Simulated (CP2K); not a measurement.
**CClF3 (SMILES FC(F)(F)Cl) at RM1**

Aim: the vertical electron affinity of CClF3 at RM1, from 2 runs. 

Program for the calculation: CP2K 2026.2.

1 further run of the same task is left out (it didn't finish).

**What was measured.**

NIST CCCBDB quotes, for the gas: dipole moment 0.5 D.

How close the calculation comes is told below.

## Step 1: The system as given

The species is CClF3 (5 atoms), meant as a singlet with charge 0. As SMILES, `FC(F)(F)Cl`. The coordinates come from a PBE0-D4/def2-TZVP relaxation.

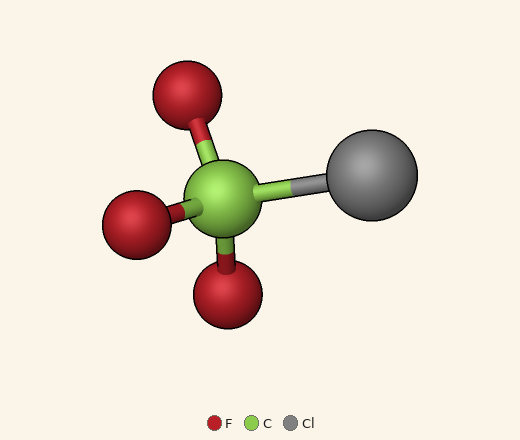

Viewed from a chosen angle; fluorine red, carbon green, chlorine grey.

## Step 2: Energy and forces at RM1

molecule.pdb reads:

```
HETATM    1 F    MOL A   1       0.214   0.019   1.326  1.00  0.00           F
HETATM    2 C    MOL A   1      -0.002  -0.082   0.026  1.00  0.00           C
HETATM    3 F    MOL A   1      -1.250  -0.475  -0.167  1.00  0.00           F
HETATM    4 F    MOL A   1       0.812  -0.999  -0.468  1.00  0.00           F
HETATM    5 Cl   MOL A   1       0.276   1.463  -0.758  1.00  0.00          CL
END
```

job.inp reads:

```
&GLOBAL
  PROJECT_NAME job
  RUN_TYPE ENERGY_FORCE
  PRINT_LEVEL MEDIUM
&END

&FORCE_EVAL
  METHOD QS
  &DFT
    &QS
      METHOD RM1
      EPS_DEFAULT 1.0E-10
      &SE
        &COULOMB
          CUTOFF [angstrom] 50
          RC_RANGE [angstrom] 0
        &END
        &EXCHANGE
          CUTOFF [angstrom] 50
          RC_RANGE [angstrom] 0
        &END
      &END
    &END
    &POISSON
      PERIODIC NONE
      POISSON_SOLVER ANALYTIC
    &END
    &SCF
      SCF_GUESS ATOMIC
      EPS_SCF 1.0E-07
      MAX_SCF 50
      &OT
        MINIMIZER DIIS
        PRECONDITIONER FULL_ALL
      &END
      &OUTER_SCF
        EPS_SCF 1.0E-07
        MAX_SCF 10
      &END
    &END
    &PRINT
      &MOMENTS
        PERIODIC F
        REFERENCE COM
        MAX_MOMENT 1
      &END
      &MO_CUBES
        NLUMO 5
        NHOMO -1
        WRITE_CUBE F
      &END
      &HIRSHFELD OFF
      &END
    &END
  &END
  &SUBSYS
    &CELL
      ABC 14.1 14.5 14.1
      PERIODIC NONE
    &END
    &TOPOLOGY
      COORD_FILE_NAME molecule.pdb
      COORD_FILE_FORMAT PDB
      CONN_FILE_FORMAT OFF
      &CENTER_COORDINATES
      &END
    &END
  &END
  &PRINT
    &FORCES ON
    &END
  &END
&END
```

Launch:

```bash
$ OMP_NUM_THREADS=1 cp2k.psmp -i job.inp -o job.out
```

Standard output:

```text
CP2K| version string:                                       CP2K version 2026.2
[...]
 GLOBAL| Method name                                                        CP2K
[...]
 GLOBAL| Run type                                                   ENERGY_FORCE
[...]
                             - Atoms:                                          5
[...]
                             - Spherical basis functions:                     20
[...]
 Number of electrons:                                                         32
[...]
     1 OT DIIS     0.15E+00    0.0     0.35813050       -68.2357322340 -6.82E+01
[...]
     5 OT DIIS     0.15E+00    0.0     0.00000003       -72.4868889143 -2.19E-12
  *** SCF run converged in     5 steps ***
  Core-core repulsion energy [eV]:                           2670.27579231133495
  Core Hamiltonian energy [eV]:                             -3317.48481324461000
  Two-electron integral energy [eV]:                        -2650.51907576244548
  Electronic energy [eV]:                                   -4642.74435112583251
  Total energy [eV]:                                        -1972.46855881449778
  Atomic reference energy [eV]:                              1965.24960537118022
  Heat of formation [kcal/mol]:                              -166.47303436550425
[...]
 SE_DIPOLE| Moment [Debye]         -0.00869133      -0.03916523       0.01836468
 SE_DIPOLE| Derivative [a.u.]       0.00000000       0.00000000       0.00000000
 *** WARNING in qs_scf_post_se.F:140 :: Printing of MO cube files not ***
 *** implemented for Semi-Empirical method.                           ***
 ENERGY| Total FORCE_EVAL ( QS ) energy [hartree]            -72.486888914297140
 FORCES| Atomic forces [hartree/bohr]
 FORCES|   Atom     x               y               z               |f|
 FORCES|      1  9.43161835E-04 -5.41950220E-03  1.65755117E-02   1.74644825E-02
 FORCES|      2 -1.09524167E-03 -1.78880358E-03  3.18656021E-04   2.12153582E-03
 FORCES|      3 -1.26104451E-02 -1.01226187E-02  1.52895558E-03   1.62427965E-02
 FORCES|      4  6.84532390E-03 -1.56051144E-02 -1.70018856E-03   1.71250896E-02
 FORCES|      5  5.91720103E-03  3.29360388E-02 -1.67229348E-02   3.74092565E-02
 FORCES| Sum    -9.15933995E-16  8.88178420E-16  6.66133815E-16
 FORCES| Total atomic force                                       1.43928116E-15
[...]
```

Wall time 0.5 s (1 thread of Arm Neoverse V2, shared host).

## Step 3: The doublet anion, same level

molecule.pdb is that of step 2.

molecule.inp reads:

```
&GLOBAL
    PROJECT_NAME molecule
    RUN_TYPE ENERGY_FORCE
    PRINT_LEVEL MEDIUM
&END GLOBAL

&FORCE_EVAL
    METHOD QS
    &DFT
        CHARGE -1
        MULTIPLICITY 2
        UKS T
        &QS
            METHOD RM1
            EPS_DEFAULT 1.0E-10
            &SE
                &COULOMB
                    CUTOFF [angstrom] 50
                    RC_RANGE [angstrom] 0
                &END COULOMB
                &EXCHANGE
                    CUTOFF [angstrom] 50
                    RC_RANGE [angstrom] 0
                &END EXCHANGE
            &END SE
        &END QS
        &POISSON
            PERIODIC NONE
            POISSON_SOLVER ANALYTIC
        &END POISSON
        &SCF
            SCF_GUESS ATOMIC
            EPS_SCF 1.0E-07
            MAX_SCF 150
            ADDED_MOS 2
            &DIAGONALIZATION
                ALGORITHM STANDARD
            &END DIAGONALIZATION
            &MIXING
                METHOD DIRECT_P_MIXING
                ALPHA 0.4
            &END MIXING
        &END SCF
        &PRINT
            &MOMENTS
                PERIODIC F
                REFERENCE COM
                MAX_MOMENT 1
            &END MOMENTS
            &MO ON
                ENERGIES T
                OCCUPATION_NUMBERS T
                NDIGITS 6
                &EACH
                    QS_SCF 0
                &END EACH
                ADD_LAST NUMERIC
            &END MO
            &HIRSHFELD OFF
            &END HIRSHFELD
        &END PRINT
    &END DFT
    &SUBSYS
        &CELL
            ABC [angstrom] 14.1 14.5 14.1
            PERIODIC NONE
        &END CELL
        &TOPOLOGY
            COORD_FILE_NAME molecule.pdb
            COORD_FILE_FORMAT PDB
            CONN_FILE_FORMAT OFF
            &CENTER_COORDINATES
            &END CENTER_COORDINATES
        &END TOPOLOGY
    &END SUBSYS
    &PRINT
        &FORCES ON
        &END FORCES
    &END PRINT
&END FORCE_EVAL
```

Launch:

```bash
$ OMP_NUM_THREADS=1 cp2k.psmp -i molecule.inp -o molecule.out
```

Standard output:

```text
CP2K| version string:                                       CP2K version 2026.2
[...]
 GLOBAL| Method name                                                        CP2K
[...]
 GLOBAL| Run type                                                   ENERGY_FORCE
[...]
                             - Atoms:                                          5
[...]
                             - Spherical basis functions:                     20
[...]
 Number of electrons:                                                         17
[...]
     1 P_Mix/Diag. 0.40E+00    0.0     0.33619799       -68.6663148305 -6.87E+01
[...]
    18 DIIS/Diag.  0.67E-07    0.0     0.00000002       -72.5497760742 -1.14E-13
  *** SCF run converged in    18 steps ***
  Core-core repulsion energy [eV]:                           2670.27579231133495
  Core Hamiltonian energy [eV]:                             -3388.66587263774954
  Two-electron integral energy [eV]:                        -2511.57945027383767
  Electronic energy [eV]:                                   -4644.45559777466769
  Total energy [eV]:                                        -1974.17980546333297
  Atomic reference energy [eV]:                              1965.24960537118022
  Heat of formation [kcal/mol]:                              -205.93532268973664
[...]
 SE_DIPOLE| Moment [Debye]          0.31751340       1.77678876      -0.90348247
 SE_DIPOLE| Derivative [a.u.]       0.00000000       0.00000000       0.00000000
 ENERGY| Total FORCE_EVAL ( QS ) energy [hartree]            -72.549776074239489
 FORCES| Atomic forces [hartree/bohr]
 FORCES|   Atom     x               y               z               |f|
 FORCES|      1  2.40649607E-04 -2.03438720E-02  3.76682449E-02   4.28115371E-02
 FORCES|      2  2.94114276E-03  2.05893348E-02 -1.10310120E-02   2.35426051E-02
 FORCES|      3 -2.79878986E-02 -2.99950649E-02  7.68076476E-03   4.17375195E-02
 FORCES|      4  1.21295756E-02 -4.07163872E-02  1.44357160E-03   4.25092306E-02
 FORCES|      5  1.26765307E-02  7.04659893E-02 -3.57615692E-02   8.00314932E-02
 FORCES| Sum     1.49880108E-15 -4.44089210E-16  6.66133815E-16
 FORCES| Total atomic force                                       1.69922164E-15
[...]
```

Wall time 0.22 s (1 thread of Arm Neoverse V2, shared host).

## Step 4: Outcome

Level: RM1.

```
                                                quantity            value
                             singlet CClF3: total energy     -72.48689 Eh
                            singlet CClF3: dipole moment           0.04 D
singlet CClF3: heat of formation at this unrelaxed shape  -166.5 kcal/mol
                 singlet CClF3: largest force on an atom       1.924 eV/Å
                             doublet anion: total energy     -72.54978 Eh
       doublet anion: HOMO energy (highest over α and β)         -1.92 eV
        doublet anion: LUMO energy (lowest over α and β)          8.77 eV
doublet anion: heat of formation at this unrelaxed shape  -205.9 kcal/mol
                 doublet anion: largest force on an atom       4.115 eV/Å
       vertical electron affinity (to the doublet anion)         1.711 eV
```

**Reading.** At fixed nuclei the extra electron is bound by 1.71 eV (165 kJ/mol). The largest force (singlet CClF3) is 1.92 eV/Å: the shape isn't a stationary point for this species at this level. A minimal valence basis can't be trusted even for the sign of an electron affinity. Experiment gives 0.50 D for the dipole moment (NIST CCCBDB), so the computed value is 0.46 D (91 %) too low.
